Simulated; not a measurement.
# AlAsH6O3: single points with varied inputs, part 2 of 2

Gaussian basis; the settings change from run to run. The steps go on from the part before.

**6. PBE0-DH/def2-mTZVPP**

Input file in.yaml:

```yaml
crystal:
  periodic: [false, false, false]
  atoms:
    - {symbol: O, position_ang: [-1.982979, -0.183111, 0.564297]}
    - {symbol: Al, position_ang: [-0.331157, -0.599093, 0.704685]}
    - {symbol: O, position_ang: [0.570063, 0.068989, 1.994242]}
    - {symbol: O, position_ang: [0.199008, -2.071689, 0.018148]}
    - {symbol: As, position_ang: [0.583944, 1.012714, -1.206760]}
    - {symbol: H, position_ang: [-2.407191, 0.365321, 1.221719]}
    - {symbol: H, position_ang: [1.319929, -0.396426, 2.360282]}
    - {symbol: H, position_ang: [-0.421780, -2.674814, -0.386513]}
    - {symbol: H, position_ang: [2.052435, 1.024385, -1.550802]}
    - {symbol: H, position_ang: [0.415400, 2.506176, -1.080022]}
    - {symbol: H, position_ang: [0.067627, 0.890550, -2.618676]}
basis:
  gaussian: {orbitals: def2-mTZVPP}
hamiltonian: {xc: {name: PBE0-DH}}
```

Command:

```sh
$ dft run in.yaml --threads 8 --pin off --events-out ev --progress --plain --max-ram 20889MiB
```

Standard output, shortened:

```text
Functional definition: PBE0-DH
  name "PBE0-DH"
  cite "Brémond & Adamo, J. Chem. Phys. 135, 024106 (2011) doi:10.1063/1.3604569"
  cite "Perdew, Burke & Ernzerhof, Phys. Rev. Lett. 77, 3865 (1996) doi:10.1103/PhysRevLett.77.3865"
[...]
1515 factors; integrals over basis functions are off by at most 9.7e-4 eV
[...]
mean field -73659.50913191 eV, -2706.9370323891 hartree, gradient 5.6e-6 eV, S^2 0.000000; 0 other end points of the search recorded, 0 dependent functions left out
17 core orbitals not correlated: weight in the atoms' cores, before any rotation towards them, 1.000 or more for the frozen orbitals, at most 0.000 for the correlated occupied ones
reference -73659.50915244 eV, -2706.9370331436 hartree; 21, 21 occupied and 122, 122 virtual orbitals, 1515 factors
second order -31.37578207 eV of doubles, -0.00000000 eV of singles
Total energy: -73663.43112520 eV, -2707.0811629841 hartree
```

Run time: 10 s. Hardware: 8 threads of AMD EPYC, shared host; peak memory 0.42 GiB.

**7. PBE-QIDH/def2-mTZVPP**

in.yaml, as its differences from that of step 6:

```diff
@@ -16,2 +16,3 @@
   gaussian: {orbitals: def2-mTZVPP}
-hamiltonian: {xc: {name: PBE0-DH}}
+hamiltonian: {xc: {name: PBE-QIDH}}
+output: {forces: true}
```

The command is unchanged.

Standard output, shortened:

```text
Functional definition: PBE-QIDH
  name "PBE-QIDH"
  cite "Brémond, Sancho-García, Pérez-Jiménez & Adamo, J. Chem. Phys. 141, 031101 (2014) doi:10.1063/1.4890314"
  cite "Perdew, Burke & Ernzerhof, Phys. Rev. Lett. 77, 3865 (1996) doi:10.1103/PhysRevLett.77.3865"
[...]
1515 factors; integrals over basis functions are off by at most 9.7e-4 eV
[...]
mean field -73644.35206474 eV, -2706.3800204445 hartree, gradient 3.7e-6 eV, S^2 0.000000; 0 other end points of the search recorded, 0 dependent functions left out
17 core orbitals not correlated: weight in the atoms' cores, before any rotation towards them, 1.000 or more for the frozen orbitals, at most 0.000 for the correlated occupied ones
reference -73644.35207705 eV, -2706.3800208970 hartree; 21, 21 occupied and 122, 122 virtual orbitals, 1515 factors
second order -28.81697264 eV of doubles, -0.00000000 eV of singles
[...]
Atom 1 at    -0.331157    -0.599093     0.704685 Å, force     0.044595     0.077473    -0.091527 eV/Å
Atom 2 at     0.570063     0.068989     1.994242 Å, force     0.171673    -0.068102     0.116153 eV/Å
Atom 3 at     0.199008    -2.071689     0.018148 Å, force    -0.101472    -0.168742    -0.098321 eV/Å
Atom 4 at     0.583944     1.012714    -1.206760 Å, force     0.181644     0.321190    -0.375814 eV/Å
Atom 5 at    -2.407191     0.365321     1.221719 Å, force     0.048583    -0.093880    -0.115100 eV/Å
Atom 6 at     1.319929    -0.396426     2.360282 Å, force    -0.120245     0.088718    -0.041760 eV/Å
Atom 7 at    -0.421780    -2.674814    -0.386513 Å, force     0.115540     0.081212     0.064419 eV/Å
Atom 8 at     2.052435     1.024385    -1.550802 Å, force    -0.303744    -0.031059     0.100541 eV/Å
Atom 9 at     0.415400     2.506176    -1.080022 Å, force     0.017230    -0.320201     0.007045 eV/Å
Atom 10 at     0.067627     0.890550    -2.618676 Å, force     0.084588    -0.004072     0.310265 eV/Å
Dipole moment:     0.205348     0.361753    -0.428634 e Å
```

It took 25 s on 8 threads of AMD EPYC, shared host; peak memory 0.6 GiB.

Largest force 0.527 eV/Å, dipole 2.87 D.

**8. wPBEh/aug-cc-pVTZ**

This run has the search for lower states set to full.

in.yaml, as its differences from that of step 7:

```diff
@@ -15,4 +15,4 @@
 basis:
-  gaussian: {orbitals: def2-mTZVPP}
-hamiltonian: {xc: {name: PBE-QIDH}}
-output: {forces: true}
+  gaussian: {orbitals: aug-cc-pVTZ}
+hamiltonian: {xc: {name: wPBEh}}
+scf: {lower_state_search: full}
```

The command is unchanged.

Standard output, shortened:

```text
Functional definition: wPBEh
  name "wPBEh"
  cite "Heyd, Scuseria & Ernzerhof, J. Chem. Phys. 118, 8207 (2003) doi:10.1063/1.1564060"
  cite "Krukau, Vydrov, Izmaylov & Scuseria, J. Chem. Phys. 125, 224106 (2006) doi:10.1063/1.2404663"
  cite "Heyd & Scuseria, J. Chem. Phys. 120, 7274 (2004) doi:10.1063/1.1668634"
  cite "Ernzerhof & Perdew, J. Chem. Phys. 109, 3313 (1998) doi:10.1063/1.476928"
  cite "Perdew, Burke & Ernzerhof, Phys. Rev. Lett. 77, 3865 (1996) doi:10.1103/PhysRevLett.77.3865"
  parent pbe
[...]
1872 factors; their error is unknown
148 factors; integrals over basis functions are off by at most 1.6e-6 eV
[...]
mean field -73669.48820503 eV, -2707.3037565623 hartree, gradient 4.5e-5 eV, S^2 0.000000; 0 other end points of the search recorded, 0 dependent functions left out
reference -73669.48827688 eV, -2707.3037592028 hartree; 38, 38 occupied and 347, 347 virtual orbitals, 1872 factors
Total energy: -73669.48827688 eV, -2707.3037592028 hartree
```

Run time: 36 s. Hardware: 8 threads of AMD EPYC, shared host; peak memory 1.5 GiB.

**9. SVWN5/def2-mTZVP**

Set apart from the defaults: coordinates scaled by 0.96.

Input file in.yaml:

```yaml
crystal:
  periodic: [false, false, false]
  atoms:
    - {symbol: O, position_ang: [-1.903660, -0.175787, 0.541726]}
    - {symbol: Al, position_ang: [-0.317911, -0.575129, 0.676498]}
    - {symbol: O, position_ang: [0.547260, 0.066229, 1.914472]}
    - {symbol: O, position_ang: [0.191048, -1.988822, 0.017422]}
    - {symbol: As, position_ang: [0.560586, 0.972205, -1.158490]}
    - {symbol: H, position_ang: [-2.310904, 0.350708, 1.172851]}
    - {symbol: H, position_ang: [1.267132, -0.380569, 2.265871]}
    - {symbol: H, position_ang: [-0.404909, -2.567822, -0.371052]}
    - {symbol: H, position_ang: [1.970338, 0.983410, -1.488770]}
    - {symbol: H, position_ang: [0.398784, 2.405929, -1.036821]}
    - {symbol: H, position_ang: [0.064922, 0.854928, -2.513929]}
basis:
  gaussian: {orbitals: def2-mTZVP}
hamiltonian: {xc: {name: SVWN5}}
output: {forces: true}
```

Launched as before.

Standard output, shortened:

```text
Functional definition: SVWN5
  name "SVWN5"
  cite "Dirac, Proc. Camb. Phil. Soc. 26, 376 (1930) doi:10.1017/S0305004100016108"
  cite "Slater, Phys. Rev. 81, 385 (1951) doi:10.1103/PhysRev.81.385"
  cite "Vosko, Wilk & Nusair, Can. J. Phys. 58, 1200 (1980) doi:10.1139/p80-159"
[...]
1309 factors; their error is unknown
[...]
mean field -73521.12265143 eV, -2701.8514230334 hartree, gradient 4.4e-5 eV, S^2 0.000000; 0 other end points of the search recorded, 0 dependent functions left out
[...]
reference -73521.12269979 eV, -2701.8514248106 hartree; 38, 38 occupied and 110, 110 virtual orbitals, 1309 factors
Total energy: -73521.12269979 eV, -2701.8514248106 hartree
Atom 0 at    -1.903660    -0.175787     0.541726 Å, force    -0.556072    -1.272277    -2.230229 eV/Å
Atom 1 at    -0.317911    -0.575129     0.676498 Å, force     0.262507     0.462593    -0.549530 eV/Å
Atom 2 at     0.547260     0.066229     1.914472 Å, force    -1.351598     2.230085     0.331738 eV/Å
Atom 3 at     0.191048    -1.988822     0.017422 Å, force     2.569930     0.209856     0.509085 eV/Å
Atom 4 at     0.560586     0.972205    -1.158490 Å, force    -0.694976    -1.226457     1.445639 eV/Å
Atom 5 at    -2.310904     0.350708     1.172851 Å, force    -1.627399     1.865147     2.156259 eV/Å
Atom 6 at     1.267132    -0.380569     2.265871 Å, force     2.598872    -1.450812     1.388146 eV/Å
Atom 7 at    -0.404909    -2.567822    -0.371052 Å, force    -1.981463    -2.196186    -1.427050 eV/Å
Atom 8 at     1.970338     0.983410    -1.488770 Å, force     1.437676     0.019732    -0.347537 eV/Å
Atom 9 at     0.398784     2.405929    -1.036821 Å, force    -0.157973     1.466916     0.111641 eV/Å
Atom 10 at     0.064922     0.854928    -2.513929 Å, force    -0.499505    -0.108599    -1.388161 eV/Å
Dipole moment:     0.184911     0.325792    -0.385630 e Å
```

Wall time 2.4 s (8 threads of AMD EPYC, shared host).

Largest force 3.284 eV/Å, dipole 2.58 D.

**10. SPW92/ANO-RCC-VTZP**

Input file in.yaml:

```yaml
crystal:
  periodic: [false, false, false]
  atoms:
    - {symbol: O, position_ang: [-1.982979, -0.183111, 0.564297]}
    - {symbol: Al, position_ang: [-0.331157, -0.599093, 0.704685]}
    - {symbol: O, position_ang: [0.570063, 0.068989, 1.994242]}
    - {symbol: O, position_ang: [0.199008, -2.071689, 0.018148]}
    - {symbol: As, position_ang: [0.583944, 1.012714, -1.206760]}
    - {symbol: H, position_ang: [-2.407191, 0.365321, 1.221719]}
    - {symbol: H, position_ang: [1.319929, -0.396426, 2.360282]}
    - {symbol: H, position_ang: [-0.421780, -2.674814, -0.386513]}
    - {symbol: H, position_ang: [2.052435, 1.024385, -1.550802]}
    - {symbol: H, position_ang: [0.415400, 2.506176, -1.080022]}
    - {symbol: H, position_ang: [0.067627, 0.890550, -2.618676]}
basis:
  gaussian: {orbitals: ANO-RCC-VTZP}
hamiltonian: {xc: {name: SPW92}}
```

The command is unchanged.

Standard output:

```text
Functional definition: SPW92
  name "SPW92"
  cite "Dirac, Proc. Camb. Phil. Soc. 26, 376 (1930) doi:10.1017/S0305004100016108"
  cite "Slater, Phys. Rev. 81, 385 (1951) doi:10.1103/PhysRev.81.385"
  cite "Perdew & Wang, Phys. Rev. B 45, 13244 (1992) doi:10.1103/PhysRevB.45.13244"
  exchange = slater_x
  correlation = pw_c
1805 factors; their error is unknown
mean field evaluation 1: about -74191.2455 eV, gradient 1.1e2 eV
mean field evaluation 2: about -73939.5874 eV, gradient 3.0e2 eV
mean field evaluation 4: about -74211.2618 eV, gradient 2.1e1 eV
mean field evaluation 8: about -74212.3390 eV, gradient 3.3e-1 eV
mean field evaluation 16: about -74212.2689 eV, gradient 3.3e-4 eV
mean field -74212.26888779 eV, -2727.2505787439 hartree, gradient 5.3e-5 eV, S^2 0.000000; 0 other end points of the search recorded, 0 dependent functions left out
reference -74212.26896286 eV, -2727.2505815025 hartree; 38, 38 occupied and 213, 213 virtual orbitals, 1805 factors
Total energy: -74212.26896286 eV, -2727.2505815025 hartree
Relativity: scalar
```

Wall time 8.5 s (8 threads of AMD EPYC, shared host); peak memory 0.53 GiB.

**11. All runs side by side**

```csv
level,charge,multiplicity,geometry,functions,energy (eV),time
wB97X/x2c-TZVPPall,0,3,relaxed,267,-74372.381,4.1 min
HF/def2-TZVPP,1,2,"shaken, point charge",267,-73576.653,3.4 min
revPBE/6-31G*,0,1,relaxed,111,-73664.674,2.5 s
SVWN5/pcseg-2,1,2,shaken,251,-73513.920,22 s
PBE0-DH/def2-mTZVPP,0,1,relaxed,160,-73663.431,10 s
PBE-QIDH/def2-mTZVPP,0,1,relaxed,160,-73653.958,25 s
wPBEh/aug-cc-pVTZ,0,1,relaxed,385,-73669.488,36 s
SVWN5/def2-mTZVP,0,1,scaled,148,-73521.123,2.4 s
SPW92/ANO-RCC-VTZP,0,1,relaxed,251,-74212.269,8.5 s
```

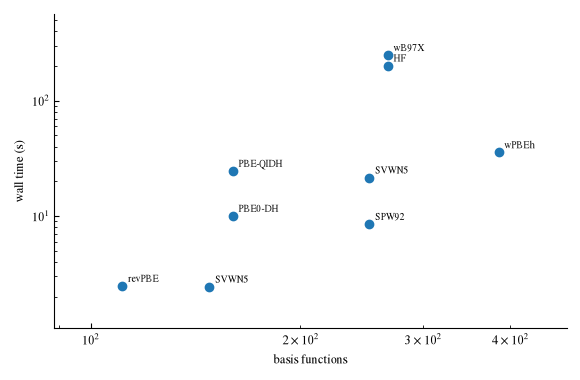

Wall time against the number of basis functions (shared host).

**12. Summary of results**

What follows sums up all 2 parts.

```
                                         quantity                        value
                                             runs                            9
                                         quickest      SVWN5/def2-mTZVP, 2.4 s
                                          slowest  wB97X/x2c-TZVPPall, 4.1 min
spread of total energies, same state and geometry                     558.3 eV
                  dipole, same state and geometry               2.53 to 2.87 D
```

In words: Run time spans a factor of 102, from SVWN5/def2-mTZVP to wB97X/x2c-TZVPPall. The jobs differ in tasks and options as well as level. Total energies at one charge and spin differ by 558 eV between levels, so only differences within one level mean anything. Some of these runs are scalar-relativistic and others not, which shifts the totals of all-electron atoms past neon by eV; core potentials, where a basis has them, take the core out of the total altogether. At the PBE0-D4/def2-TZVP geometry and in the same state, runs without warnings or point charges leave forces up to 0.94 eV/Å (revPBE/6-31G*), against 3.3 eV/Å where the atoms were moved.
